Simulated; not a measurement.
# Nb_Al (0) in a 54-atom cell of AlN (F-43m)

One charge state (0) of a substitutional impurity in AlN (F-43m), run in a cell of 54 host atoms with 1 Al taken out and 1 Nb put in.

Main program and level: unnamed code; plane-wave PAW DFT, r2SCAN; relaxation and single points of a defect supercell.

**1. The starting structure**

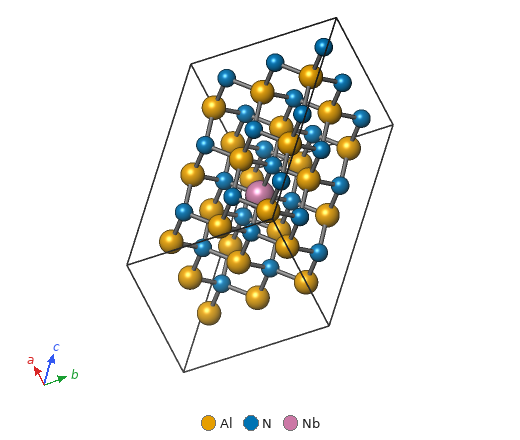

The cell as given, from a free direction (aluminium orange, nitrogen blue, niobium pink).

The cell holds 54 atoms: 26 Al, 27 N and 1 Nb. Its edges and angles: a = 9.269 Å, b = 9.269 Å, c = 9.269 Å, α = 60.0°, β = 60.0°, γ = 60.0°. It derives from AlN (space group F-43m). Nearest the centre at fractional (0.333, 0.667, 0.667): Nb35 at 0.00 Å, N34 at 1.89 Å, N30 at 1.89 Å, N18 at 1.89 Å, N36 at 1.89 Å, Al23 at 3.09 Å, Al31 at 3.09 Å, Al5 at 3.09 Å.

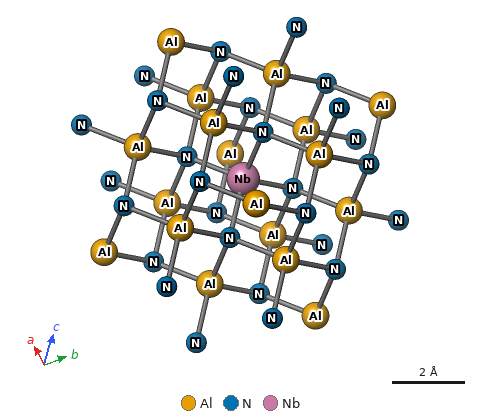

The atoms within 5 Å of the centre.

Structure file:

```xyz
54
Lattice="0.0000 6.5542 6.5542 6.5542 0.0000 6.5542 6.5542 6.5542 0.0000" Properties=species:S:1:pos:R:3 pbc="T T T"
Al    0.0000    0.0000    0.0000
N     1.0924    1.0924    1.0924
Al    2.1847    2.1847    0.0000
N     3.2771    3.2771    1.0924
Al    4.3695    4.3695    0.0000
N     5.4618    5.4618    1.0924
Al    2.1847    0.0000    2.1847
N     3.2771    1.0924    3.2771
Al    4.3695    2.1847    2.1847
N     5.4618    3.2771    3.2771
Al    6.5542    4.3695    2.1847
N     7.6466    5.4618    3.2771
Al    4.3695    0.0000    4.3695
N     5.4618    1.0924    5.4618
Al    6.5542    2.1847    4.3695
N     7.6466    3.2771    5.4618
Al    8.7389    4.3695    4.3695
N     9.8313    5.4618    5.4618
Al    0.0000    2.1847    2.1847
N     1.0924    3.2771    3.2771
Al    2.1847    4.3695    2.1847
N     3.2771    5.4618    3.2771
Al    4.3695    6.5542    2.1847
N     5.4618    7.6466    3.2771
Al    2.1847    2.1847    4.3695
N     3.2771    3.2771    5.4618
Al    4.3695    4.3695    4.3695
N     5.4618    5.4618    5.4618
Al    6.5542    6.5542    4.3695
N     7.6466    7.6466    5.4618
Al    4.3695    2.1847    6.5542
N     5.4618    3.2771    7.6466
Al    6.5542    4.3695    6.5542
N     7.6466    5.4618    7.6466
Nb    8.7389    6.5542    6.5542
N     9.8313    7.6466    7.6466
Al    0.0000    4.3695    4.3695
N     1.0924    5.4618    5.4618
Al    2.1847    6.5542    4.3695
N     3.2771    7.6466    5.4618
Al    4.3695    8.7389    4.3695
N     5.4618    9.8313    5.4618
Al    2.1847    4.3695    6.5542
N     3.2771    5.4618    7.6466
Al    4.3695    6.5542    6.5542
N     5.4618    7.6466    7.6466
Al    6.5542    8.7389    6.5542
N     7.6466    9.8313    7.6466
Al    4.3695    4.3695    8.7389
N     5.4618    5.4618    9.8313
Al    6.5542    6.5542    8.7389
N     7.6466    7.6466    9.8313
Al    8.7389    8.7389    8.7389
N     9.8313    9.8313    9.8313
```

The host's dielectric constants go in as inputs: 4.64 for the electrons alone, 8.51 with the ions, computed on the host (DFPT, PBEsol, on the r2SCAN cell), and a cell off the functional's own equilibrium shifts the ionic part.

The cell's shortest repeat is 9.3 Å.

**2. Relaxation, r2SCAN**

Each atom starts 0.05 Å or so off its site in a random direction: a symmetric start keeps its symmetry, and would miss off-centre moves and Jahn–Teller distortions. Forces are taken at one point at (¼, ¼, ¼).

q0.relax/input.yaml

```yaml
crystal:
  lattice:
    - [0.0, 6.55418986, 6.55418986]
    - [6.55418986, 0.0, 6.55418986]
    - [6.55418986, 6.55418986, 0.0]
  atoms:
    - { symbol: Al, position: [0.0, 0.0, 0.0] }
    - { symbol: "N", position: [0.08333333, 0.08333333, 0.08333333] }
    - { symbol: Al, position: [0.0, 0.0, 0.33333333] }
    - { symbol: "N", position: [0.08333333, 0.08333333, 0.41666667] }
    - { symbol: Al, position: [0.0, 0.0, 0.66666667] }
    - { symbol: "N", position: [0.08333333, 0.08333333, 0.75] }
    - { symbol: Al, position: [0.0, 0.33333333, 0.0] }
    - { symbol: "N", position: [0.08333333, 0.41666667, 0.08333333] }
    - { symbol: Al, position: [0.0, 0.33333333, 0.33333333] }
    - { symbol: "N", position: [0.08333333, 0.41666667, 0.41666667] }
    - { symbol: Al, position: [0.0, 0.33333333, 0.66666667] }
    - { symbol: "N", position: [0.08333333, 0.41666667, 0.75] }
    - { symbol: Al, position: [0.0, 0.66666667, 0.0] }
    - { symbol: "N", position: [0.08333333, 0.75, 0.08333333] }
    - { symbol: Al, position: [0.0, 0.66666667, 0.33333333] }
    - { symbol: "N", position: [0.08333333, 0.75, 0.41666667] }
    - { symbol: Al, position: [0.0, 0.66666667, 0.66666667] }
    - { symbol: "N", position: [0.08333333, 0.75, 0.75] }
    - { symbol: Al, position: [0.33333333, 0.0, 0.0] }
    - { symbol: "N", position: [0.41666667, 0.08333333, 0.08333333] }
    - { symbol: Al, position: [0.33333333, 0.0, 0.33333333] }
    - { symbol: "N", position: [0.41666667, 0.08333333, 0.41666667] }
    - { symbol: Al, position: [0.33333333, 0.0, 0.66666667] }
    - { symbol: "N", position: [0.41666667, 0.08333333, 0.75] }
    - { symbol: Al, position: [0.33333333, 0.33333333, 0.0] }
    - { symbol: "N", position: [0.41666667, 0.41666667, 0.08333333] }
    - { symbol: Al, position: [0.33333333, 0.33333333, 0.33333333] }
    - { symbol: "N", position: [0.41666667, 0.41666667, 0.41666667] }
    - { symbol: Al, position: [0.33333333, 0.33333333, 0.66666667] }
    - { symbol: "N", position: [0.41666667, 0.41666667, 0.75] }
    - { symbol: Al, position: [0.33333333, 0.66666667, 0.0] }
    - { symbol: "N", position: [0.41666667, 0.75, 0.08333333] }
    - { symbol: Al, position: [0.33333333, 0.66666667, 0.33333333] }
    - { symbol: "N", position: [0.41666667, 0.75, 0.41666667] }
    - { symbol: Nb, position: [0.33333333, 0.66666667, 0.66666667] }
    - { symbol: "N", position: [0.41666667, 0.75, 0.75] }
    - { symbol: Al, position: [0.66666667, 0.0, 0.0] }
    - { symbol: "N", position: [0.75, 0.08333333, 0.08333333] }
    - { symbol: Al, position: [0.66666667, 0.0, 0.33333333] }
    - { symbol: "N", position: [0.75, 0.08333333, 0.41666667] }
    - { symbol: Al, position: [0.66666667, 0.0, 0.66666667] }
    - { symbol: "N", position: [0.75, 0.08333333, 0.75] }
    - { symbol: Al, position: [0.66666667, 0.33333333, 0.0] }
    - { symbol: "N", position: [0.75, 0.41666667, 0.08333333] }
    - { symbol: Al, position: [0.66666667, 0.33333333, 0.33333333] }
    - { symbol: "N", position: [0.75, 0.41666667, 0.41666667] }
    - { symbol: Al, position: [0.66666667, 0.33333333, 0.66666667] }
    - { symbol: "N", position: [0.75, 0.41666667, 0.75] }
    - { symbol: Al, position: [0.66666667, 0.66666667, 0.0] }
    - { symbol: "N", position: [0.75, 0.75, 0.08333333] }
    - { symbol: Al, position: [0.66666667, 0.66666667, 0.33333333] }
    - { symbol: "N", position: [0.75, 0.75, 0.41666667] }
    - { symbol: Al, position: [0.66666667, 0.66666667, 0.66666667] }
    - { symbol: "N", position: [0.75, 0.75, 0.75] }
  host:
    repeats: [3, 3, 3]
    atoms:
      - { symbol: Al, position: [0.0, 0.0, 0.0] }
      - { symbol: "N", position: [0.25, 0.25, 0.25] }
basis:
  ecutwfc: 500
  xc_grid: 2
hamiltonian:
  xc: r2scan
  pseudopotentials: { kind: paw, paw: { folder: soft_1 } }
kpoints:
  mp_grid: { grid: [1, 1, 1], shift: [0.25, 0.25, 0.25] }
scf:
  occupations: { method: fixed }
  max_iter: 80
output:
  forces: true
  charged_corrections:
    epsilon: 4.64
    static_epsilon: 8.51
    defect_position: [0.333333, 0.666667, 0.666667]
relax:
  f_tol: 0.02
  max_steps: 80
  random_displacement: { amplitude: 0.05, seed: 3541 }
checkpoint:
  write: "../q0.relax.run"
  compress: false
  write_wavefunctions: true
  write_every: 100000
```

Command:

```sh
> dft run input.yaml --threads 4 --pin off --max-ram 7536MiB --backend cpu --events-out ev --progress --plain --runs-dir out
```

Numbers of over 12 decimals in the logs are rounded to 6 here.

What it wrote:

```text
[... repeated set-up lines and file paths are left out, and long positions are rounded to six places ...]
Engine: dft, aarch64-unknown-linux-gnu
Pseudopotentials: kind: paw
Pseudopotential: Al, paw, valence charge 3, recommended cutoff 500 eV (meta_gga), soft_1/Al.paw
Pseudopotential: N, paw, valence charge 5, recommended cutoff 500 eV (meta_gga), soft_1/N.paw
Pseudopotential: Nb, paw, valence charge 13, recommended cutoff 500 eV (meta_gga), soft_1/Nb.paw
Functional definition: r2SCAN
  parameter k0 = 0.174
  parameter k1 = 0.065
  parameter a1 = 4.9479
  exchange = r2scan_x(k0 = k0, k1 = k1, a1 = a1)
  correlation = r2scan_c
Crystal: 54 atoms, lattice volume = 563.102 Å³
Basis set: ecut = 500 eV, 14331 PW (Γ), exchange–correlation on 144×144×144 points (8 copies of the dense FFT grid, shifted against one another)
Bands: 167, of which v1, the nominal top of the filled ones, is band 113 counted from 1 (112 counted from 0)
Symmetry: 1 space group operations
k-points: 1
Non-local potential: Al, projectors of the file, l = 0: 2, l = 1: 2, l = 2: 1
Non-local potential: N, projectors of the file, l = 0: 2, l = 1: 2, l = 2: 1
Non-local potential: Nb, projectors of the file, l = 0: 3, l = 1: 2, l = 2: 2, l = 3: 1
PAW form: soft (Blöchl's): semilocal exchange-correlation on the pseudo side does not see the compensation charge
PAW frozen core: Al, regenerated for the run's functional (the file was generated under x = pbe(κ = 0.804, μ = 0.219515), c = pbe(β = 0.066725))
PAW frozen core: N, regenerated for the run's functional (the file was generated under x = pbe(κ = 0.804, μ = 0.219515), c = pbe(β = 0.066725))
PAW frozen core: Nb, regenerated for the run's functional (the file was generated under x = pbe(κ = 0.804, μ = 0.219515), c = pbe(β = 0.066725))
PAW one-centre angular grid: Al, 302 points (default); XC on 160 Gauss nodes
PAW one-centre angular grid: N, 302 points (default); XC on 160 Gauss nodes
PAW one-centre angular grid: Nb, 590 points (default); XC on 160 Gauss nodes
Initial density: superposition of atomic densities (chi_scale 0.1, normalization cell, long waves kept (reshape's long-wave potential 0.20 eV rms))
Initial wavefunctions: pseudopotential atomic-orbital guess
Functional: x = r2scan, c = r2scan; τ floored in thin density (d = 2e-4 eV/Å³)
SCF iter   1: F=—  HF=-29109.573628 eV  |F-HF|=—  |Δ(HF+E_count)|=         —  Δρ=1.36e-1  dr2=1.29e2  dr2_τ=1.51e1  ethr=3.10e-3  ⟨swp⟩=5.0  Hψ=545  notcnv=0  defer=49
preconditioner: auto → Resta (q_TF=auto, 2.343 Å⁻¹)  ε∞=3.4  [insulator: Δε(μ)=0.040 eV  Ē_g=14.898 eV  n_scr=112 (ndim 8)  ℏωp=23.1 eV  f_vac=0.000  ε∞_Penn≈3.4]
SCF iter   2: F=—  HF=-29078.554445 eV  |F-HF|=—  |Δ(HF+E_count)|=    3.10e1  Δρ=4.95e-2  dr2=9.50e0  dr2_τ=2.86e0  ethr=3.10e-3  ⟨swp⟩=4.0  Hψ=410  notcnv=0  defer=50
SCF iter   3: F=—  HF=-29080.986991 eV  |F-HF|=—  |Δ(HF+E_count)|=    2.43e0  Δρ=2.76e-2  dr2=2.86e0  dr2_τ=2.63e-1  ethr=3.10e-3  ⟨swp⟩=3.0  Hψ=235  notcnv=0  defer=50
SCF iter   4: F=—  HF=-29081.300557 eV  |F-HF|=—  |Δ(HF+E_count)|=   3.14e-1  Δρ=1.65e-2  dr2=1.41e0  dr2_τ=1.64e-1  ethr=1.27e-3  ⟨swp⟩=2.0  Hψ=296  notcnv=0  defer=49
SCF iter   5: F=—  HF=-29081.203984 eV  |F-HF|=—  |Δ(HF+E_count)|=   9.66e-2  Δρ=6.44e-3  dr2=2.31e-1  dr2_τ=1.86e-2  ethr=6.25e-4  ⟨swp⟩=3.0  Hψ=238  notcnv=0  defer=52
SCF iter   6: F=—  HF=-29081.200004 eV  |F-HF|=—  |Δ(HF+E_count)|=   3.98e-3  Δρ=6.40e-3  dr2=1.44e-1  dr2_τ=1.21e-2  ethr=1.02e-4  ⟨swp⟩=2.0  Hψ=177  notcnv=0  defer=52
SCF iter   7: F=—  HF=-29081.199378 eV  |F-HF|=—  |Δ(HF+E_count)|=   6.27e-4  Δρ=5.14e-3  dr2=9.59e-2  dr2_τ=2.47e-3  ethr=6.37e-5  ⟨swp⟩=2.0  Hψ=123  notcnv=0  defer=52
SCF iter   8: F=—  HF=-29081.203351 eV  |F-HF|=—  |Δ(HF+E_count)|=   3.97e-3  Δρ=3.45e-3  dr2=6.47e-2  dr2_τ=4.29e-3  ethr=4.24e-5  ⟨swp⟩=3.0  Hψ=169  notcnv=0  defer=52
SCF iter   9: F=—  HF=-29081.203129 eV  |F-HF|=—  |Δ(HF+E_count)|=   2.22e-4  Δρ=3.51e-3  dr2=4.67e-2  dr2_τ=2.85e-3  ethr=2.86e-5  ⟨swp⟩=3.0  Hψ=236  notcnv=0  defer=52
SCF iter  10: F=—  HF=-29081.202226 eV  |F-HF|=—  |Δ(HF+E_count)|=   9.03e-4  Δρ=2.26e-3  dr2=1.88e-2  dr2_τ=7.11e-4  ethr=2.07e-5  ⟨swp⟩=2.0  Hψ=122  notcnv=0  defer=52
SCF iter  11: F=—  HF=-29081.201608 eV  |F-HF|=—  |Δ(HF+E_count)|=   6.18e-4  Δρ=4.82e-4  dr2=1.00e-3  dr2_τ=2.87e-5  ethr=8.33e-6  ⟨swp⟩=1.0  Hψ=121  notcnv=0  defer=47
SCF iter  12: F=—  HF=-29081.201380 eV  |F-HF|=—  |Δ(HF+E_count)|=   2.28e-4  Δρ=2.76e-4  dr2=3.39e-4  dr2_τ=2.17e-5  ethr=4.44e-7  ⟨swp⟩=2.0  Hψ=279  notcnv=0  defer=46
SCF iter  13: F=—  HF=-29081.201369 eV  |F-HF|=—  |Δ(HF+E_count)|=   1.07e-5  Δρ=5.98e-5  dr2=1.51e-5  dr2_τ=7.24e-7  ethr=1.50e-7  ⟨swp⟩=2.0  Hψ=122  notcnv=0  defer=46
SCF iter  14: F=-29081.201367 eV  HF=-29081.201370 eV  |F-HF|=2.73e-6  |Δ(HF+E_count)|=   6.54e-7  Δρ=3.61e-5  dr2=6.32e-6  dr2_τ=4.62e-7  ethr=4.42e-9  ⟨swp⟩=4.0  Hψ=442  notcnv=0
SCF 1 converged in 14 iterations: F = -29081.201367 eV  dr2 = 6.32e-6
  greatest PAW one-centre occupation: 1.001 electrons in one spin orbital (limit 2), on the Nb atom at site 34 (counted from 0), in its partial waves of l = 0
relax step   1: F+E_penalty+E_count = -29081.20136711 eV  Δ(F+E_penalty+E_count) = +0.000e0 eV  max|allowed force component| = 3.333e0 eV/Å  Δτ_max = 0.0000 Å  (14 SCF iters, dr2 threshold 1.00e-5 eV, accepted)
[... the SCF cycles and remarks between the steps are left out from here to the last step ...]
relax step   2: F+E_penalty+E_count = -29083.18024835 eV  Δ(F+E_penalty+E_count) = -1.979e0 eV  max|allowed force component| = 1.377e0 eV/Å  Δτ_max = 0.1328 Å  (8 SCF iters, dr2 threshold 1.00e-4 eV, accepted)
relax step   3: F+E_penalty+E_count = -29083.96642504 eV  Δ(F+E_penalty+E_count) = -7.862e-1 eV  max|allowed force component| = 1.375e0 eV/Å  Δτ_max = 0.2000 Å  (7 SCF iters, dr2 threshold 1.00e-4 eV, accepted)
relax step   4: F+E_penalty+E_count = -29084.06865878 eV  Δ(F+E_penalty+E_count) = -1.022e-1 eV  max|allowed force component| = 2.410e0 eV/Å  Δτ_max = 0.1950 Å  (6 SCF iters, dr2 threshold 1.00e-4 eV, accepted)
relax step   5: F+E_penalty+E_count = -29084.25248231 eV  Δ(F+E_penalty+E_count) = -1.838e-1 eV  max|allowed force component| = 1.113e0 eV/Å  Δτ_max = 0.1718 Å  (6 SCF iters, dr2 threshold 1.00e-4 eV, accepted)
relax step   6: F+E_penalty+E_count = -29084.29399323 eV  Δ(F+E_penalty+E_count) = -4.151e-2 eV  max|allowed force component| = 2.014e-1 eV/Å  Δτ_max = 0.0495 Å  (5 SCF iters, dr2 threshold 1.00e-4 eV, accepted)
relax step   7: F+E_penalty+E_count = -29084.29898891 eV  Δ(F+E_penalty+E_count) = -4.996e-3 eV  max|allowed force component| = 5.530e-2 eV/Å  Δτ_max = 0.0097 Å  (5 SCF iters, dr2 threshold 2.53e-6 eV, accepted)
SCF iter   1: F=—  HF=-29084.300522 eV  |F-HF|=—  |Δ(HF+E_count)|=         —  Δρ=4.83e-4  dr2=1.17e-3  dr2_τ=4.70e-3  ethr=6.09e-6  ⟨swp⟩=5.0  Hψ=330  notcnv=0  defer=52
SCF iter   2: F=—  HF=-29084.300732 eV  |F-HF|=—  |Δ(HF+E_count)|=   2.09e-4  Δρ=2.78e-4  dr2=3.56e-4  dr2_τ=1.20e-5  ethr=5.17e-7  ⟨swp⟩=2.0  Hψ=288  notcnv=0  defer=52
SCF iter   3: F=—  HF=-29084.300697 eV  |F-HF|=—  |Δ(HF+E_count)|=   3.43e-5  Δρ=9.24e-5  dr2=5.69e-5  dr2_τ=1.00e-5  ethr=1.57e-7  ⟨swp⟩=2.0  Hψ=232  notcnv=0  defer=46
SCF iter   4: F=—  HF=-29084.300443 eV  |F-HF|=—  |Δ(HF+E_count)|=   2.54e-4  Δρ=2.98e-5  dr2=5.46e-6  dr2_τ=7.10e-7  ethr=2.52e-8  ⟨swp⟩=2.0  Hψ=233  notcnv=0  defer=46
SCF iter   5: F=—  HF=-29084.300443 eV  |F-HF|=—  |Δ(HF+E_count)|=   5.53e-7  Δρ=1.19e-5  dr2=6.86e-7  dr2_τ=8.68e-8  ethr=2.42e-9  ⟨swp⟩=2.0  Hψ=233  notcnv=0  defer=46
SCF iter   6: F=—  HF=-29084.300444 eV  |F-HF|=—  |Δ(HF+E_count)|=   3.14e-7  Δρ=4.21e-6  dr2=1.05e-7  dr2_τ=1.30e-8  ethr=3.04e-10  ⟨swp⟩=2.0  Hψ=233  notcnv=0  defer=46
SCF iter   7: F=-29084.300444 eV  HF=-29084.300444 eV  |F-HF|=1.21e-9  |Δ(HF+E_count)|=   1.44e-8  Δρ=1.09e-6  dr2=7.38e-9  dr2_τ=7.77e-10  ethr=4.42e-11  ⟨swp⟩=4.0  Hψ=398  notcnv=0
SCF 8 converged in 7 iterations: F = -29084.300444 eV  dr2 = 7.38e-9
relax step   8: F+E_penalty+E_count = -29084.30044371 eV  Δ(F+E_penalty+E_count) = -1.455e-3 eV  max|allowed force component| = 1.768e-2 eV/Å  Δτ_max = 0.0056 Å  (7 SCF iters, accepted)
NSCF: frozen V_eff on 1 k-points
the band table was solved once a step of the walk had ended and its energy, with any forces and stress, was formed, with the checks that follow a solve (947 applications of the Hamiltonian). They found nothing against the state; [...]
iter 1 solved again at ethr=3.25e-12 eV; its pass at ethr=3.10e-3 eV (dr2=7.34e-9 eV) is discarded
SCF iter   1: F=—  HF=-29084.300444 eV  |F-HF|=—  |Δ(HF+E_count)|=         —  Δρ=1.09e-6  dr2=7.38e-9  dr2_τ=7.76e-10  ethr=3.25e-12  ⟨swp⟩=1.0  Hψ=467  notcnv=0
SCF iter   2: F=-29084.300444 eV  HF=-29084.300444 eV  |F-HF|=1.32e-9  |Δ(HF+E_count)|=   1.70e-9  Δρ=6.22e-7  dr2=2.43e-9  dr2_τ=8.93e-11  ethr=3.25e-12  ⟨swp⟩=3.0  Hψ=285  notcnv=0
SCF 9 converged in 2 iterations: F = -29084.300444 eV  dr2 = 2.43e-9
NSCF: frozen V_eff on 1 k-points
the band table was solved once a step of the walk had ended and its energy, with any forces and stress, was formed, with the checks that follow a solve (640 applications of the Hamiltonian). They found nothing against the state; [...]
SCF converged after 2 iterations
Free energy (F): -29084.300444 eV
Harris-Foulkes:  -29084.300444 eV  (|F-HF|=1.32e-9)
Internal energy: -29084.300444 eV  (E = F + TS)
E sigma→0 (E₀):  -29084.300444 eV
Fermi energy:    10.366901 eV
--- Per-component energies (eV) ---
  E_band       = 182.097638
  E_kinetic    = 4624.425690
  E_local      = -6949.818591  (includes V_loc(G=0)·N_el)
  E_nonlocal   = 1263.091448
  E_hartree    = 2609.653434
  E_xc         = -2725.417195
  E_vxc        = -3374.323656  (∫ρ·V_xc dr)
  E_paw        = -18960.683118  (= ΣΔE_a)
  E_vpaw       = -782.744617  (= ΣTr[D̂ρ^β])
  E_aug_tail   = -0.000124  (compensation charges beyond the density's cutoff)
  E_vtau       = 182.160388  (kinetic-family band-sum trace: ∫τ·v_τ [+ j·A + Jᵃ·Aᵃ] dr)
  E_ewald      = -8942.998496
  E_core_change = -2.553490  (= ΣΔE_core)
  E_smearing   = -0.000000  (= −TS)
  E_closure    = -0.000000  (closes the sum)
  Σ components = -29084.300444   (vs F -29084.300444, Δ=0.00e0)
--- Forces (eV/Å), atoms counted from 1 ---
  atom   1  Al     0.00735840    -0.00430401    -0.00423901
  atom   2  N     -0.00129533    -0.00126896    -0.00215077
  [... 2 atoms left out ...]
  atom   5  Al    -0.00103525     0.00522197    -0.00302993
  [... 7 atoms left out ...]
  atom  13  Al     0.00148271    -0.00079866     0.00782051
  [... 4 atoms left out ...]
  atom  18  N     -0.00352045     0.00084633     0.00957638
  [... 4 atoms left out ...]
  atom  23  Al    -0.00706610    -0.00474336    -0.00030145
  [... 6 atoms left out ...]
  atom  30  N      0.00860735     0.00392125     0.00220679
  atom  31  Al     0.00459748    -0.00451426     0.00506052
  [... 2 atoms left out ...]
  atom  34  N      0.00238949    -0.00717452    -0.00492158
  atom  35  Nb     0.01083750     0.00036163    -0.00458423
  atom  36  N     -0.00043720    -0.00374339    -0.00937682
  [... 16 atoms left out ...]
  atom  53  Al    -0.00204540    -0.00184790     0.00834600
  [... 1 atom left out ...]
  max |Σ_I F_I| component: 6.97e-3 eV/Å
--- Band table (eV) ---
  k-point 0: bands = ["-47.2852", "-23.3234", "-22.7690", "-22.4928", [... 159 left out ...] "18.4300", "18.4718", "18.5501", "18.5705"]
--- Relaxed structure (8 steps of the walk, 8 accepted, 0 SCFs on fresh bases) ---
  F+E_penalty+E_count = -29084.30044371 eV   max|allowed force component| = 1.768e-2 eV/Å
  atoms:
    - { symbol: Al, position: [-0.001103, -0.000300, 0.001505] }
    - { symbol: N, position: [0.083924, 0.082074, 0.084420] }
    [... 2 atoms left out ...]
    - { symbol: Al, position: [0.007470, -0.007319, 0.667319] }
    [... 7 atoms left out ...]
    - { symbol: Al, position: [0.000777, 0.661906, 0.002123] }
    [... 4 atoms left out ...]
    - { symbol: N, position: [0.077865, 0.740974, 0.758682] }
    [... 4 atoms left out ...]
    - { symbol: Al, position: [0.329478, 0.010096, 0.666457] }
    [... 6 atoms left out ...]
    - { symbol: N, position: [0.407823, 0.411049, 0.758604] }
    - { symbol: Al, position: [0.332936, 0.666085, 0.005919] }
    [... 2 atoms left out ...]
    - { symbol: N, position: [0.428197, 0.761328, 0.387542] }
    - { symbol: Nb, position: [0.358274, 0.691393, 0.640230] }
    - { symbol: N, position: [0.427070, 0.760240, 0.756728] }
    [... 16 atoms left out ...]
    - { symbol: Al, position: [0.676877, 0.662687, 0.666459] }
    [... 1 atom left out ...]
```

Run time: 78 s. Hardware: 4 threads of Arm Neoverse V1, shared host; peak memory 1.2 GiB.

(Part 1 of 2 ends here.)

[Logs are printed without paths, hosts, clocks, repeated set-up lines and the standing remarks that a program may print on its own settings, such as how far it seeks lower states.]

[Hosts, paths, dates, database ids (printed as entryN), source tags and the programs' standing remarks are cut or masked in the printed files.]

[A defect's name tells the site on which it was built; relaxed atoms can leave that site.]

[For some hosts the program warned that the k-mesh of the response run may be too coarse for force constants and the static dielectric constant; such warnings are not shown here.]
